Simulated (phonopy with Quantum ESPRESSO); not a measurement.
# Vibrational modes of ScGa₃

ScGa₃ (space group Pm3̄m, No. 221), with a = 3.999 Å. The arrows show how the atoms move in one of the vibrations at the zone centre; half a period later all arrows turn round. Modes computed with LDA in Quantum ESPRESSO and phonopy by finite displacements in a 1 × 1 × 1 supercell (10 × 10 × 10 k-points for the unit cell).

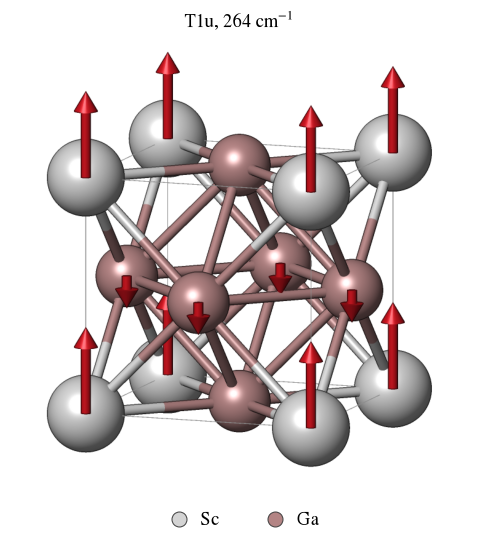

The T1u mode at 264 cm⁻¹ is threefold, so the motion can also point elsewhere; in it Sc has 69 % of the kinetic energy.

Run time: 2.7 min on 4 threads of Intel Xeon at 2.70GHz, shared host (Quantum ESPRESSO, forces on displaced supercells, LDA, ScGa3, 4 atoms, k-mesh 10×10×10, supercell 1×1×1).

[This study's Quantum ESPRESSO runs used version 7.5.]
